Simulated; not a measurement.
# TaGa3 (001): surface energy and levels

Aim: for TaGa3, compute energy, relaxation and work function or band edges of the (001) face.

Program: an electronic-structure code. Level of theory: DFT PBE, scalar-relativistic, plane waves, PAW. These are calculated values, not measurements.

1 further run of the same task is left out (set aside as unsound or not needed).

**1. The structure to begin with**

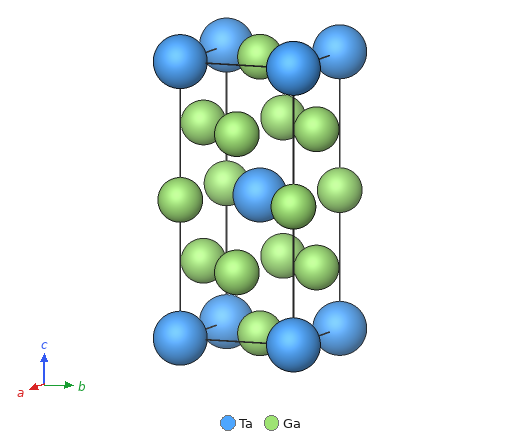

Start, viewed slightly off an axis; tantalum blue, gallium green. Atoms on the faces are drawn again on the opposite ones. The cell drawn here is the conventional one.

Coordinates:

```cif
data_structure
_symmetry_space_group_name_H-M 'P 1'
_symmetry_Int_Tables_number 1
_cell_length_a 5.1475
_cell_length_b 5.1475
_cell_length_c 5.1475
_cell_angle_alpha 136.326
_cell_angle_beta 136.326
_cell_angle_gamma 63.476
_cell_volume 64.20
loop_
_atom_site_label
_atom_site_type_symbol
_atom_site_fract_x
_atom_site_fract_y
_atom_site_fract_z
_atom_site_occupancy
Ta1 Ta 0.00000 0.00000 0.00000 1
Ga1 Ga 0.75000 0.25000 0.50000 1
Ga2 Ga 0.25000 0.75000 0.50000 1
Ga3 Ga 0.50000 0.50000 0.00000 1
```

This cell was relaxed beforehand with the same method: volume 16.05 Å³/atom, gap on the mesh none (metal).

**2. The bulk in the cell of the plane**

Input file input.yaml:

```yaml
crystal:
  lattice:
    - [3.8293949929, 0.0, 0.0]
    - [0.0, 3.8293949929, 0.0]
    - [1.9146974964, -1.9146974964, 4.3777891408]
  atoms:
    - { symbol: Ta, position: [0.0, 0.0, 0.0] }
    - { symbol: Ga, position: [0.25, 0.25, 0.5] }
    - { symbol: Ga, position: [0.75, 0.75, 0.5] }
    - { symbol: Ga, position: [0.5, 0.5, 0.0] }
basis:
  ecutwfc: 420
kpoints:
  mp_grid: { grid: [9, 9, 8] }
hamiltonian:
  xc: pbe
scf:
  occupations: { method: gaussian, width: 0.1 }
output:
  forces: true
  stress: true
  eigenvalues: true
```

What it wrote:

```text
Warning: crystal.symmetry: narrowed to the stabiliser of the k-point mesh — unitary ops 16 → 4; excluded 12 operations that carry a point of the 9×9×8 mesh (shift [0, 0, 0]) off the mesh (the run samples exactly the mesh kpoints.mp_grid names, as under crystal.symmetry.detect: false, and its converged state has the mesh's symmetry, not the crystal's; ε∞, the Born charges and the force constants of a linear response (`dielectric:` by the response, `phonons.method: dfpt`) are averaged over those of the crystal's operations that the state keeps within a tolerance, where `mesh_tensors`, `unaveraged_element` or `gamma_mean_max_change_ev_ang2` stands beside them; a row that `dielectric.field_direction` solves alone is averaged likewise, with nothing beside; a Γ-centred mesh of equal divisions is mapped onto itself by every operation and keeps the whole group, as does a half-shifted one under kpoints.further_shifts: images)
Warning: RAYON_NUM_THREADS=1 ignored (pool sized by the plan → 1); use --threads N
Engine: dft, aarch64-unknown-linux-gnu
Pseudopotentials: kind: paw
Pseudopotential: Ta, paw, valence charge 13, recommended cutoff 420 eV (normal), Ta.paw
Pseudopotential: Ga, paw, valence charge 13, recommended cutoff 420 eV (normal), Ga.paw
Functional definition: PBE
  parameter kappa = 0.804
  parameter beta = 0.06672455060314922
  exchange = pbe_x(kappa = kappa, mu = beta*pi^2/3)
  correlation = pbe_c(beta = beta)
Crystal: 4 atoms, lattice volume = 64.197 Å³
Basis set: ecut = 420 eV, 1283 PW (Γ), exchange–correlation on 54×54×72 points (8 copies of the dense FFT grid, shifted against one another)
Bands: 32, of which v1, the nominal top of the filled ones, is band 26 counted from 1 (25 counted from 0)
Symmetry: 4 space group operations
k-points: 185 of 648
Non-local potential: Ta, projectors of the file, l = 0: 3, l = 1: 2, l = 2: 2, l = 3: 1
Non-local potential: Ga, projectors of the file, l = 0: 2, l = 1: 2, l = 2: 3, l = 3: 1
PAW form: soft (Blöchl's): semilocal exchange-correlation on the pseudo side does not see the compensation charge
PAW one-centre angular grid: Ta, 590 points (default); XC on 64 Gauss nodes
PAW one-centre angular grid: Ga, 590 points (default); XC on 64 Gauss nodes
Initial density: superposition of atomic densities (neutral atoms: chi_scale 0, normalization atom), corrected by the library's trained network
Initial wavefunctions: pseudopotential atomic-orbital guess
Functional: x = pbe(κ = 0.804, μ = 0.2195149727645171), c = pbe(β = 0.06672455060314922)
SCF iter   1: F=—  HF=-21281.967700 eV  |F-HF|=—  |Δ(HF+E_count)|=         —  Δρ=3.46e-3  dr2=1.22e-2  ethr=1.77e-3  ⟨swp⟩=5.6  Hψ=26488  notcnv=0
preconditioner: auto → Kerker (q_TF=auto, 2.634 Å⁻¹)  [metal: Δε(μ)=0.023 eV  Ē_g=14.465 eV  σ=0.100 eV  W_gap=0.13  n_scr=14 (ndim 8)  ℏωp=30.7 eV  f_vac=0.000  D(μ)=0.96/eV (n_scr^D=2)]
SCF iter   2: F=—  HF=-21281.966132 eV  |F-HF|=—  |Δ(HF+E_count)|=   1.57e-3  Δρ=1.61e-3  dr2=1.89e-3  ethr=2.34e-5  ⟨swp⟩=1.0  Hψ=7409  notcnv=0  defer=1
SCF iter   3: F=—  HF=-21281.965964 eV  |F-HF|=—  |Δ(HF+E_count)|=   1.68e-4  Δρ=5.09e-4  dr2=2.70e-4  ethr=3.64e-6  ⟨swp⟩=2.1  Hψ=8359  notcnv=0  defer=1
SCF iter   4: F=—  HF=-21281.965898 eV  |F-HF|=—  |Δ(HF+E_count)|=   6.60e-5  Δρ=2.15e-4  dr2=4.88e-5  ethr=5.20e-7  ⟨swp⟩=2.0  Hψ=9567  notcnv=0  defer=1
SCF iter   5: F=—  HF=-21281.965885 eV  |F-HF|=—  |Δ(HF+E_count)|=   1.33e-5  Δρ=4.96e-5  dr2=1.87e-6  ethr=9.39e-8  ⟨swp⟩=3.0  Hψ=10020  notcnv=0  defer=1
SCF iter   6: F=—  HF=-21281.965885 eV  |F-HF|=—  |Δ(HF+E_count)|=   1.24e-8  Δρ=1.26e-5  dr2=1.02e-7  ethr=3.61e-9  ⟨swp⟩=2.0  Hψ=9757  notcnv=0  defer=1
SCF iter   7: F=-21281.965884 eV  HF=-21281.965884 eV  |F-HF|=6.02e-8  |Δ(HF+E_count)|=   4.76e-8  Δρ=7.25e-6  dr2=3.20e-8  ethr=1.92e-10  ⟨swp⟩=8.1  Hψ=24965  notcnv=0
SCF 1 converged in 7 iterations: F = -21281.965884 eV  dr2 = 3.20e-8
SCF converged after 7 iterations
Free energy (F): -21281.965884 eV
Harris-Foulkes:  -21281.965884 eV  (|F-HF|=6.02e-8)
Internal energy: -21281.961075 eV  (E = F + TS)
E sigma→0 (E₀):  -21281.963480 eV
Entropy (-TS):   -0.004810 eV (-1.202 meV/atom)
Fermi energy:    14.879741 eV
--- Per-component energies (eV) ---
  E_band       = -95.374793
  E_kinetic    = 716.004930
  E_local      = -5476.773395  (includes V_loc(G=0)·N_el)
  E_nonlocal   = 1285.828442
  E_hartree    = 2551.235993
  E_xc         = -428.037761
  E_vxc        = -381.184351  (∫ρ·V_xc dr)
  E_paw        = -14360.208600  (= ΣΔE_a)
  E_vpaw       = -1341.723747  (= ΣTr[D̂ρ^β])
  E_aug_tail   = -0.000173  (compensation charges beyond the density's cutoff)
  E_ewald      = -5570.010511
  E_smearing   = -0.004810  (= −TS)
  E_closure    = -0.000000  (closes the sum)
  Σ components = -21281.965884   (vs F -21281.965884, Δ=0.00e0)
--- Forces (eV/Å), atoms counted from 1 ---
  atom   1  Ta     0.00000000     0.00000000     0.00000000
  atom   2  Ga     0.00252514     0.00252514    -0.00000000
  atom   3  Ga    -0.00252514    -0.00252514     0.00000000
  atom   4  Ga    -0.00000000     0.00000000     0.00000000
  max |Σ_I F_I| component: 6.94e-18 eV/Å
--- Stress (GPa, compression-positive) ---
        0.042169       0.009281      -0.000389
        0.009281       0.042169       0.000389
       -0.000389       0.000389      -0.051124
  P = ⅓ Tr σ = 0.0111 GPa (0.111 kbar)
--- Band table (eV; the first three rows and the last of 185) ---
  k-point 0: bands = ["-53.4569", "-20.0470", "-20.0469", "-19.8734", "-0.7118", "-0.6219", "-0.5798", "-0.5063", "-0.5063", "-0.4691", "-0.4626", "-0.4286", "-0.4284", "-0.4128", "-0.2113", "-0.2105", "-0.2104", "-0.1662", "-0.0174", "2.6885", "9.6768", "11.1771", "12.1080", "12.4308", "12.4311", "14.3255", "15.3834", "16.1798", "16.1799", "18.1353", "18.5418", "19.1091"]
  k-point 1: bands = ["-53.4569", "-20.0470", "-20.0469", "-19.8740", "-0.7085", "-0.6351", "-0.5665", "-0.5442", "-0.5442", "-0.4766", "-0.4723", "-0.4120", "-0.3904", "-0.3903", "-0.2103", "-0.2102", "-0.2006", "-0.1657", "-0.0174", "2.8268", "8.7060", "11.9213", "12.1021", "12.4909", "12.4912", "14.7300", "15.3891", "16.0683", "16.0684", "17.2735", "19.0378", "19.0380"]
  k-point 2: bands = ["-53.4569", "-20.0470", "-20.0470", "-19.8755", "-0.6999", "-0.6593", "-0.5967", "-0.5967", "-0.5383", "-0.5067", "-0.4804", "-0.4139", "-0.3348", "-0.3348", "-0.2127", "-0.2126", "-0.1797", "-0.1635", "-0.0174", "3.2380", "7.3181", "11.5996", "12.6619", "12.6622", "13.1458", "15.4028", "15.6913", "15.7127", "15.7129", "17.0436", "19.0903", "19.0905"]
  k-point 184: bands = ["-53.4553", "-20.0883", "-20.0874", "-19.8666", "-0.6076", "-0.5827", "-0.5348", "-0.5334", "-0.5155", "-0.5119", "-0.4500", "-0.4048", "-0.3878", "-0.3220", "-0.2950", "-0.2242", "-0.2039", "-0.1843", "-0.1455", "7.0121", "8.0716", "8.3217", "10.4099", "10.8670", "11.9035", "12.4530", "16.1809", "16.4161", "16.8598", "17.1175", "18.0305", "18.9842"]
```

Wall time 14 s (1 thread of an Arm CPU, shared host); peak memory 0.53 GiB.

The bulk reference has the slab's in-plane cell, mesh and smearing. Its energy with the smearing taken to zero: -5320.4909 eV/atom.

**3. Cutting the (001) slab**

Miller indices refer to the conventional cell of the relaxed bulk, I4/mmm (No. 139): a = 3.829 Å, b = 3.829 Å, c = 8.756 Å, α = 90.00°, β = 90.00°, γ = 90.00°.

The slab is a (001) slab, 8.8 Å thick as cut, with 15 Å of vacuum; its outer planes are TaGa (top) and TaGa (bottom).

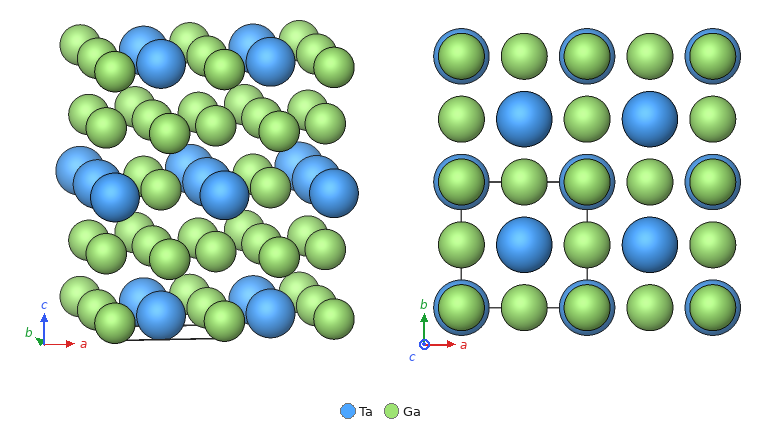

The slab as cut, seen from the side (left, normal up) and from above (right); tantalum blue, gallium green. 2×2 surface cells are drawn, with atoms on the cell's edges repeated; the outline under the slab is one cell, and the vacuum is left out.

**4. Single point on the unrelaxed (001) slab**

A dipole layer in the vacuum cancels the field that periodic copies would set up if the slab's two faces differ.

Input file input.yaml:

```yaml
crystal:
  lattice:
    - [3.8293949929, 0.0, 0.0]
    - [0.0, 3.8293949929, 0.0]
    - [0.0, 0.0, 23.7555782816]
  atoms:
    - { symbol: Ta, position: [0.5, 0.5, 0.31571532] }
    - { symbol: Ga, position: [0.0, 0.0, 0.31571532] }
    - { symbol: Ga, position: [0.0, 0.5, 0.40785766] }
    - { symbol: Ga, position: [0.5, 0.0, 0.40785766] }
    - { symbol: Ta, position: [0.0, 0.0, 0.5] }
    - { symbol: Ga, position: [0.5, 0.5, 0.5] }
    - { symbol: Ga, position: [0.5, 0.0, 0.59214234] }
    - { symbol: Ga, position: [0.0, 0.5, 0.59214234] }
    - { symbol: Ta, position: [0.5, 0.5, 0.68428468] }
    - { symbol: Ga, position: [0.0, 0.0, 0.68428468] }
basis:
  ecutwfc: 420
kpoints:
  mp_grid: { grid: [9, 9, 1] }
hamiltonian:
  xc: pbe
scf:
  occupations: { method: gaussian, width: 0.1 }
output:
  forces: true
  stress: true
  eigenvalues: true
efield:
  axis: 3
  dipole_correction: true
```

What it wrote:

```text
Warning: RAYON_NUM_THREADS=1 ignored (pool sized by the plan → 1); use --threads N
[... 9 set-up lines as earlier in the session ...]
Crystal: 10 atoms, lattice volume = 348.358 Å³
Basis set: ecut = 420 eV, 6799 PW (Γ), exchange–correlation on 54×54×320 points (8 copies of the dense FFT grid, shifted against one another)
Bands: 78, of which v1, the nominal top of the filled ones, is band 65 counted from 1 (64 counted from 0)
Symmetry: 8 space group operations
k-points: 15 of 81
[... 8 set-up lines as earlier in the session ...]
SCF iter   1: F=—  HF=-56276.040406 eV  |F-HF|=—  |Δ(HF+E_count)|=         —  Δρ=4.16e-3  dr2=5.85e-1  ethr=1.77e-3  p=0.000 e·Å  D=5.64e-15 V/Å  ΔV_dip=-0.00 eV  dr2_dipole=3.28e-7  V_vac-E_F(+/−)=4.55/4.55 eV  ⟨swp⟩=6.9  Hψ=4770  notcnv=0
efield: sawtooth ramp at fractional position 0.9500 (placed from the atoms, in the widest stretch of the axis that holds none; the zero of the levels goes with the place), width 0.1000; the density the first Hamiltonian is built on has a dipole p = 0.000 e·Å; the dipole correction subtracts the counter field D = 5.64e-15 V/Å, which shifts the + side's vacuum level by -0.00 eV against the − side's; the planar-averaged density in the ramp window peaks in size at 1.0e-4 e/Å³
preconditioner: auto → LDOS  [metal: Δε(μ)=0.019 eV  Ē_g=13.104 eV  σ=0.100 eV  W_gap=0.11  n_scr=68 (ndim 8)  ℏωp=20.5 eV  f_vac=0.470  D(μ)=6.35/eV (n_scr^D=32)  β→1.0]
SCF iter   2: F=—  HF=-56276.013756 eV  |F-HF|=—  |Δ(HF+E_count)|=   2.66e-2  Δρ=1.05e-3  dr2=4.92e-3  ethr=4.50e-4  p=0.000 e·Å  D=8.74e-6 V/Å  ΔV_dip=-0.00 eV  dr2_dipole=2.14e-7  V_vac-E_F(+/−)=4.49/4.49 eV  ⟨swp⟩=1.9  Hψ=1434  notcnv=0  defer=35
SCF iter   3: F=—  HF=-56276.013726 eV  |F-HF|=—  |Δ(HF+E_count)|=   3.09e-5  Δρ=3.03e-4  dr2=7.79e-4  ethr=3.78e-6  p=0.000 e·Å  D=2.99e-6 V/Å  ΔV_dip=-0.00 eV  dr2_dipole=3.09e-9  V_vac-E_F(+/−)=4.48/4.48 eV  ⟨swp⟩=3.0  Hψ=2175  notcnv=0  defer=35
SCF iter   4: F=—  HF=-56276.013658 eV  |F-HF|=—  |Δ(HF+E_count)|=   6.71e-5  Δρ=1.37e-4  dr2=6.81e-5  ethr=5.99e-7  p=0.000 e·Å  D=1.52e-6 V/Å  ΔV_dip=-0.00 eV  dr2_dipole=2.19e-10  V_vac-E_F(+/−)=4.47/4.47 eV  ⟨swp⟩=2.1  Hψ=1906  notcnv=0  defer=35
SCF iter   5: F=—  HF=-56276.013325 eV  |F-HF|=—  |Δ(HF+E_count)|=   3.33e-4  Δρ=6.56e-5  dr2=1.59e-5  ethr=5.24e-8  p=0.000 e·Å  D=1.34e-6 V/Å  ΔV_dip=-0.00 eV  dr2_dipole=3.64e-13  V_vac-E_F(+/−)=4.46/4.46 eV  ⟨swp⟩=2.9  Hψ=2416  notcnv=0  defer=35
SCF iter   6: F=—  HF=-56276.013318 eV  |F-HF|=—  |Δ(HF+E_count)|=   7.33e-6  Δρ=1.38e-5  dr2=1.21e-6  ethr=1.22e-8  p=0.000 e·Å  D=8.83e-7 V/Å  ΔV_dip=-0.00 eV  dr2_dipole=1.35e-11  V_vac-E_F(+/−)=4.46/4.46 eV  ⟨swp⟩=2.3  Hψ=1934  notcnv=0  defer=35
SCF iter   7: F=—  HF=-56276.013319 eV  |F-HF|=—  |Δ(HF+E_count)|=   9.75e-7  Δρ=3.76e-6  dr2=2.13e-7  ethr=7.69e-11  p=0.000 e·Å  D=3.01e-7 V/Å  ΔV_dip=-0.00 eV  dr2_dipole=7.69e-13  V_vac-E_F(+/−)=4.46/4.46 eV  ⟨swp⟩=15.1  Hψ=6649  notcnv=0
SCF iter   8: F=-56276.013319 eV  HF=-56276.013319 eV  |F-HF|=1.25e-8  |Δ(HF+E_count)|=   1.10e-7  Δρ=1.70e-6  dr2=1.69e-8  ethr=7.69e-11  p=0.000 e·Å  D=1.14e-7 V/Å  ΔV_dip=-0.00 eV  dr2_dipole=2.93e-12  V_vac-E_F(+/−)=4.46/4.46 eV  ⟨swp⟩=6.1  Hψ=4858  notcnv=0
SCF 1 converged in 8 iterations: F = -56276.013319 eV  dr2 = 1.69e-8
SCF converged after 8 iterations
Free energy (F): -56276.013319 eV
Harris-Foulkes:  -56276.013319 eV  (|F-HF|=1.25e-8)
Internal energy: -56275.984725 eV  (E = F + TS)
E sigma→0 (E₀):  -56275.999022 eV
Entropy (-TS):   -0.028594 eV (-2.859 meV/atom)
Fermi energy:    4.479268 eV
Dipole field:    D = -0.000002 V/Å  (p = -0.000003 e·Å, saw-weighted, corrected)
Work function:   Φ+ = 4.4583 eV   Φ− = 4.4583 eV
Levels:          The Fermi level and band energies are counted from a zero that moves with the ramp; work functions are not
--- Per-component energies (eV) ---
  E_band       = -1602.873907
  E_kinetic    = 1904.908943
  E_local      = -135995.358656  (includes V_loc(G=0)·N_el)
  E_nonlocal   = 3005.829069
  E_hartree    = 66849.175915
  E_xc         = -1139.041641
  E_vxc        = -1017.969923  (∫ρ·V_xc dr)
  E_paw        = -39100.376101  (= ΣΔE_a)
  E_vpaw       = -3198.599157  (= ΣTr[D̂ρ^β])
  E_aug_tail   = -0.000336  (compensation charges beyond the density's cutoff)
  E_efield     = 0.000000  (sawtooth field / dipole correction)
  E_vefield    = 0.000000  (∫n·V_field dr)
  E_ewald      = 48198.878082
  E_smearing   = -0.028594  (= −TS)
  E_closure    = 0.000000  (closes the sum)
  Σ components = -56276.013319   (vs F -56276.013319, Δ=0.00e0)
--- Forces (eV/Å), atoms counted from 1 ---
  atom   1  Ta     0.00000000     0.00000000     1.77763007
  atom   2  Ga    -0.00000000     0.00000000    -1.68147610
  atom   3  Ga     0.00000000     0.00000000    -0.21113568
  atom   4  Ga     0.00000000     0.00000000    -0.21113568
  atom   5  Ta     0.00000000     0.00000000     0.00000421
  atom   6  Ga     0.00000000     0.00000000     0.00000050
  atom   7  Ga     0.00000000     0.00000000     0.21113274
  atom   8  Ga    -0.00000000     0.00000000     0.21113274
  atom   9  Ta     0.00000000     0.00000000    -1.77762925
  atom  10  Ga     0.00000000     0.00000000     1.68147692
  max |Σ_I F_I| component: 4.85e-7 eV/Å
--- Stress (GPa, compression-positive) ---
       -2.956372       0.000000       0.000000
        0.000000      -2.956372       0.000000
       -0.000000       0.000000       0.463057
  P = ⅓ Tr σ = -1.8166 GPa (-18.166 kbar)
--- Band table (eV; the first three rows and the last of 15) ---
  k-point 0: bands = ["-63.6207", "-63.6207", "-63.5457", "-30.2132", "-30.2132", "-30.1410", "-30.1410", "-30.0330", "-30.0330", "-30.0330", "-30.0330", "-29.9276", "-10.6153", "-10.6013", "-10.5698", "-10.5692", "-10.5692", "-10.5131", "-10.4851", "-10.4700", "-10.4443", "-10.3661", "-10.3350", "-10.3204", "-10.3204", "-10.2576", "-10.2576", "-10.1228", "-10.1228", "-10.1037", "-10.1037", "-10.1005", "-10.0807", "-10.0483", "-10.0462", "-9.8985", "-9.8985", "-9.7388", "-9.7383", "-9.7151", "-9.7151", "-9.6624", "-9.6624", "-9.6623", "-9.6623", "-9.6533", "-9.6532", "-6.9176", "-5.9686", "-4.2242", "-2.5523", "-0.8715", "1.5315", "2.2561", "2.5699", "2.6470", "2.6470", "2.8301", "2.9555", "2.9555", "3.4580", "4.1792", "4.2744", "5.2499", "5.2499", "5.3379", "5.4591", "5.7634", "5.7634", "5.8074", "5.8079", "6.8780", "6.8780", "6.9495", "6.9495", "7.1596", "7.7924", "8.0038"]
  k-point 1: bands = ["-63.6206", "-63.6206", "-63.5456", "-30.2128", "-30.2128", "-30.1468", "-30.1408", "-30.0383", "-30.0383", "-30.0329", "-30.0329", "-29.9271", "-10.6065", "-10.5859", "-10.5717", "-10.5658", "-10.5475", "-10.5064", "-10.4779", "-10.4540", "-10.4310", "-10.3544", "-10.3297", "-10.3141", "-10.3135", "-10.2581", "-10.2558", "-10.1317", "-10.1285", "-10.1158", "-10.1081", "-10.1032", "-10.0865", "-10.0572", "-10.0555", "-9.9230", "-9.9225", "-9.7350", "-9.7344", "-9.7086", "-9.7086", "-9.6659", "-9.6659", "-9.6615", "-9.6614", "-9.6484", "-9.6483", "-6.7762", "-5.8414", "-4.0712", "-2.4285", "-0.7570", "0.8773", "1.3481", "2.3230", "2.4560", "2.7376", "2.9372", "3.0770", "3.1854", "3.5118", "4.2266", "4.5038", "4.6991", "5.1060", "5.2231", "5.2510", "5.3194", "5.5904", "5.7851", "6.2658", "6.3985", "6.5339", "7.1892", "7.5024", "7.8340", "7.8394", "8.2953"]
  k-point 2: bands = ["-63.6204", "-63.6204", "-63.5454", "-30.2118", "-30.2118", "-30.1615", "-30.1403", "-30.0516", "-30.0516", "-30.0324", "-30.0324", "-29.9258", "-10.5853", "-10.5651", "-10.5559", "-10.5445", "-10.4971", "-10.4887", "-10.4553", "-10.4098", "-10.3932", "-10.3226", "-10.3124", "-10.2960", "-10.2953", "-10.2576", "-10.2507", "-10.1547", "-10.1448", "-10.1434", "-10.1202", "-10.1174", "-10.1052", "-10.0840", "-10.0831", "-9.9914", "-9.9894", "-9.7255", "-9.7249", "-9.6921", "-9.6920", "-9.6745", "-9.6744", "-9.6596", "-9.6594", "-9.6359", "-9.6358", "-6.3560", "-5.4630", "-3.6297", "-2.0872", "-0.6660", "-0.2690", "-0.0520", "1.8381", "2.2459", "2.7935", "2.9642", "3.1747", "3.1945", "3.4477", "3.9576", "4.0002", "4.3990", "4.8152", "4.9401", "5.2478", "5.2756", "5.3038", "5.6050", "5.8286", "6.7195", "7.0218", "7.2810", "7.4179", "8.1072", "8.1189", "8.8277"]
  k-point 14: bands = ["-63.6192", "-63.6192", "-63.5441", "-30.2063", "-30.2063", "-30.1817", "-30.1813", "-30.0698", "-30.0698", "-30.0695", "-30.0695", "-29.9188", "-10.5567", "-10.5516", "-10.5445", "-10.5427", "-10.4263", "-10.4223", "-10.4189", "-10.4067", "-10.4035", "-10.3522", "-10.3467", "-10.3393", "-10.3340", "-10.2081", "-10.2056", "-10.1955", "-10.1929", "-10.1080", "-10.1076", "-10.1005", "-10.0969", "-10.0885", "-10.0818", "-10.0664", "-10.0544", "-9.7196", "-9.7192", "-9.7127", "-9.7125", "-9.6868", "-9.6865", "-9.6861", "-9.6859", "-9.5804", "-9.5804", "-3.1738", "-2.3215", "-2.3008", "-1.4941", "-1.4188", "-1.3262", "-1.2074", "0.2871", "0.7693", "1.4043", "1.7117", "1.8561", "2.0602", "2.1434", "2.3191", "4.0178", "4.1446", "4.2842", "4.3207", "5.4565", "5.9944", "6.3071", "6.3924", "6.5490", "6.7769", "6.9465", "6.9816", "7.0302", "7.4362", "7.4786", "7.6224"]
```

Wall time 37 s (1 thread of an Arm CPU, shared host); peak memory 0.65 GiB.

From the log: work function 4.46 eV.

[end of part 1 of 2]
